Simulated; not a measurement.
# H₃S+ (triplet): correlated methods under varied settings at distance S1–H3 = 2.478 Å

What do other methods and options give for H₃S+ (triplet) at this geometry, and how long do they take?

Computed with an electronic-structure code, Gaussian basis. Level: the settings change from run to run.

14 further runs of the same task are left out: 7 that didn't finish, 7 set aside as unsound or not needed.

## Step 1: The system

The geometry derives from a PBE0/def2-TZVP stationary point (not a proven minimum). One bond is set to the value named and the two fragments are kept rigid.

4 atoms, charge 1, spin multiplicity 3.

Atoms are counted from 1 here; the program's logs count them from 0.

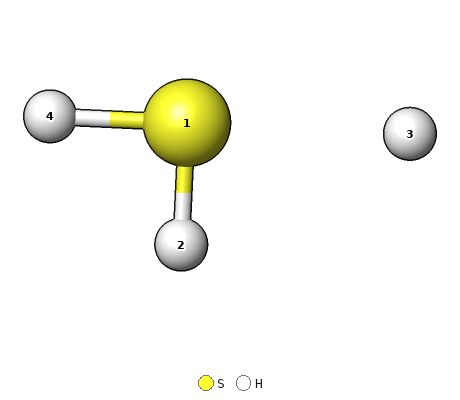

The structure; sulfur yellow, hydrogen white; atoms are numbered from 1 in the order of the file.

## Step 2: BCCD/6-31G

The input, in.yaml:

```yaml
crystal:
  periodic: [false, false, false]
  atoms:
    - {symbol: S, position_ang: [0.000000, -0.039139, -0.027515]}
    - {symbol: H, position_ang: [0.000000, 1.318341, -0.027515]}
    - {symbol: H, position_ang: [0.000000, -0.036023, 2.450483]}
    - {symbol: H, position_ang: [0.000000, -0.037228, -1.547642]}
basis:
  gaussian: {orbitals: 6-31G}
total_charge: 1
magnetization: {spin_polarized: false, initial_magnetization: 2}
hamiltonian: {xc: {name: PBE0}, pseudopotentials: {relativity: scalar}}
correlation: {method: bccd, electrons: outside_noble_gas, diis_vectors: 4}
```

Run with:

```sh
> dft run in.yaml --threads 1 --pin off --events-out ev --progress --plain --max-ram 2393MiB
```

Output, shortened:

```text
Functional definition: PBE0
  name "PBE0"
  cite "Adamo & Barone, J. Chem. Phys. 110, 6158 (1999) doi:10.1063/1.478522"
  cite "Perdew, Burke & Ernzerhof, Phys. Rev. Lett. 77, 3865 (1996) doi:10.1103/PhysRevLett.77.3865"
  parent pbe
[...]
236 factors; integrals over basis functions are off by at most 3.3e-4 eV
[...]
mean field -10891.70587235 eV, -400.2628081453 hartree, gradient 1.2e-6 eV, S^2 2.000000; 0 other end points of the search recorded, 0 dependent functions left out
5 core orbitals not correlated: weight in the atoms' cores, before any rotation towards them, 1.000 or more for the frozen orbitals, at most 0.000 for the correlated occupied ones
reference -10876.89600735 eV, -399.7185556453 hartree; 5, 3 occupied and 9, 11 virtual orbitals, 236 factors
second order -1.40724201 eV of doubles, -0.11998955 eV of singles
cycle   1  -1.84356453 eV  change   -3.2e-1 eV  update   4.9e-2
[...]
cycle  11  -2.00873636 eV  change    8.4e-6 eV  update   9.2e-6
Total energy: -10878.90474372 eV, -399.7923753451 hartree
Relativity: scalar
```

It took 0.69 s on 1 thread of Arm Neoverse V1, shared host.

From the report: correlation -2.0087 eV; largest double amplitude 0.06.

## Step 3: CCSDT(Q) on ROHF/6-31G

The input, in.yaml:

```yaml
crystal:
  periodic: [false, false, false]
  atoms:
    - {symbol: S, position_ang: [0.000000, -0.039139, -0.027515]}
    - {symbol: H, position_ang: [0.000000, 1.318341, -0.027515]}
    - {symbol: H, position_ang: [0.000000, -0.036023, 2.450483]}
    - {symbol: H, position_ang: [0.000000, -0.037228, -1.547642]}
basis:
  gaussian: {orbitals: 6-31G, point_charges: [{charge: -1.00, position_ang: [4.623, -0.664, 0.534]}]}
total_charge: 1
magnetization: {spin_polarized: false, initial_magnetization: 2}
correlation: {method: ccsdt_q, electrons: outside_noble_gas}
output: {forces: true}
```

Launched as before.

Output, shortened:

```text
Functional definition: HF
  name "HF"
  cite "Fock, Z. Phys. 61, 126 (1930) doi:10.1007/BF01340294"
  parent pbe
[...]
384 factors; integrals over basis functions are off by at most 7.2e-8 eV
[...]
mean field -10853.76101946 eV, -398.8683605216 hartree, gradient 1.8e-6 eV, S^2 2.000000; 1 other end points of the search recorded, 0 dependent functions left out
determinant -10853.76101946 eV, -398.8683605216 hartree, with singles and doubles -10855.65465113 eV, -398.9379502020 hartree
determinant -10850.78177096 eV, -398.7588751589 hartree, with singles and doubles -10852.57039849 eV, -398.8246060082 hartree
5 core orbitals not correlated: weight in the atoms' cores, before any rotation towards them, 1.000 or more for the frozen orbitals, at most 0.000 for the correlated occupied ones
reference -10853.76101946 eV, -398.8683605216 hartree; 5, 3 occupied and 9, 11 virtual orbitals, 384 factors
second order -1.37617122 eV of doubles, -0.02175144 eV of singles
cycle   1  -1.71033292 eV  change   -3.1e-1 eV  update   5.1e-2
[...]
cycle  15  -1.91052349 eV  change   -3.1e-7 eV  update   3.3e-7
perturbative correction -0.00092532 eV, -0.0000340049 hartree
[...]
Total energy: -10855.67246826 eV, -398.9386049696 hartree
Atom 0 at     0.000000    -0.039139    -0.027515 Å, force     0.304197    -0.754198    -2.287315 eV/Å
Atom 1 at     0.000000     1.318341    -0.027515 Å, force     0.157041     0.929926     0.353170 eV/Å
Atom 2 at     0.000000    -0.036023     2.450483 Å, force     0.008394     0.005322     0.411903 eV/Å
Atom 3 at     0.000000    -0.037228    -1.547642 Å, force     0.132842    -0.308656     1.634600 eV/Å
Dipole moment:     0.055997     0.290830    -0.374542 e Å
```

Wall time 7 s (1 thread of Arm Neoverse V1, shared host).

From the report: correlation -1.9114 eV; T1 0.013; largest double amplitude 0.06.

## Step 4: BCCD(T) on UHF/aug-cc-pVDZ

The input, in.yaml:

```yaml
crystal:
  periodic: [false, false, false]
  atoms:
    - {symbol: S, position_ang: [0.000000, -0.039139, -0.027515]}
    - {symbol: H, position_ang: [0.000000, 1.318341, -0.027515]}
    - {symbol: H, position_ang: [0.000000, -0.036023, 2.450483]}
    - {symbol: H, position_ang: [0.000000, -0.037228, -1.547642]}
basis:
  gaussian: {orbitals: aug-cc-pVDZ}
total_charge: 1
magnetization: {spin_polarized: true, initial_magnetization: 2}
correlation: {method: bccd_t, electrons: outside_noble_gas, diis_vectors: 12}
accuracy: high
output: {forces: true}
```

The command is unchanged.

Output, shortened:

```text
Functional definition: HF
  name "HF"
  cite "Fock, Z. Phys. 61, 126 (1930) doi:10.1007/BF01340294"
  parent pbe
[...]
1057 factors; integrals over basis functions are off by at most 3.9e-9 eV
[...]
mean field -10853.08432561 eV, -398.8434924814 hartree, gradient 2.4e-8 eV, S^2 2.013386; 1 other end points of the search recorded, 0 dependent functions left out
determinant -10853.08432561 eV, -398.8434924814 hartree, with singles and doubles -10857.18490231 eV, -398.9941858955 hartree
determinant -10849.97120625 eV, -398.7290874552 hartree, with singles and doubles -10854.09185917 eV, -398.8805186566 hartree
5 core orbitals not correlated: weight in the atoms' cores, before any rotation towards them, 1.000 or more for the frozen orbitals, at most 0.000 for the correlated occupied ones
reference -10853.08432561 eV, -398.8434924814 hartree; 5, 3 occupied and 44, 46 virtual orbitals, 1057 factors
second order -3.37445151 eV of doubles, -0.00000000 eV of singles
cycle   1  -4.09481713 eV  change   -9.8e-2 eV  update   1.3e-2
[...]
cycle  21  -4.10097888 eV  change   2.2e-10 eV  update  8.8e-10
perturbative correction -0.10729583 eV, -0.0039430490 hartree
[...]
Total energy: -10857.29260032 eV, -398.9981437246 hartree
Atom 0 at     0.000000    -0.039139    -0.027515 Å, force     0.000000    -0.374956    -2.706146 eV/Å
Atom 1 at     0.000000     1.318341    -0.027515 Å, force    -0.000000     0.457468     0.163206 eV/Å
Atom 2 at     0.000000    -0.036023     2.450483 Å, force    -0.000000     0.025332     0.249117 eV/Å
Atom 3 at     0.000000    -0.037228    -1.547642 Å, force     0.000000    -0.107843     2.293822 eV/Å
Dipole moment:    -0.000000     0.195439    -0.269260 e Å
```

It took 16 s on 1 thread of Arm Neoverse V1, shared host; peak memory 0.47 GiB.

From the report: ⟨S²⟩ of the determinant 2.013 (pure triplet: 2.00); correlation -4.2083 eV; largest double amplitude 0.04.

## Step 5: All runs side by side

| level | correlated | functions | energy (eV) | time |
| --- | --- | --- | --- | --- |
| BCCD/6-31G (on PBE0 orbitals, relativity set) | outside noble gas | 19 | -10878.9047 | 0.69 s |
| CCSDT(Q) on ROHF/6-31G (beside a point charge) | outside noble gas | 19 | -10855.6725 | 7 s |
| BCCD(T) on UHF/aug-cc-pVDZ | outside noble gas | 54 | -10857.2926 | 16 s |

## Step 6: Outcome

| quantity | value |
| --- | --- |
| runs | 3 |
| quickest | BCCD/6-31G (on PBE0 orbitals, relativity set), 0.69 s |
| slowest | BCCD(T) on UHF/aug-cc-pVDZ, 16 s |

**Reading.** Total energies in different bases, with other cores or another treatment of relativity can't be set against each other. BCCD(T) on UHF/aug-cc-pVDZ took 22 times as long as BCCD/6-31G (on PBE0 orbitals, relativity set); the jobs differ in more than the method.
